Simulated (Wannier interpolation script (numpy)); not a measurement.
# Anomalous Hall conductivity of FeCo

FeCo, cubic, space group Pm3̄m (No. 221); a = 2.857 Å. The ferromagnetic state has a spin moment of 4.62 μB a primitive cell. The run is a PBE calculation with spin–orbit coupling in the unnamed code; Wannier functions (5 × 5 × 5 k-points) carry it to the 90 × 90 × 90 points of the sum, with Fermi occupations at 300 K. Moments lie along a body diagonal of the cube. The conductivity is counted along the magnetisation, which points against the majority spins.

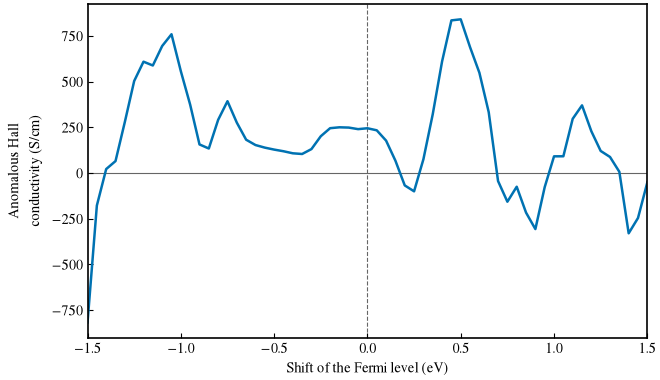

At the Fermi level the anomalous Hall conductivity is 245 S/cm. Within 0.1 eV to either side it lies between 177 and 249 S/cm. The curve lies farthest from zero at +0.50 eV, with 841 S/cm. Other potentials or Wannier functions can move such values by a tenth or more. Small kinks in the curve can come from the finite mesh. The horizontal axis shifts the Fermi level through fixed bands, a rough stand-in for doping or alloying. What impurities add to the effect isn't part of this sum.

Measured cost: 1.9 min on 4 threads of Arm Neoverse V2, shared host (Wannier interpolation script, sums over meshes up to 90×90×90, PBE, spin-orbit, FeCo, 2 atoms, k-mesh 5×5×5, cutoff 1040 eV). The earlier runs whose files it reads are not counted.
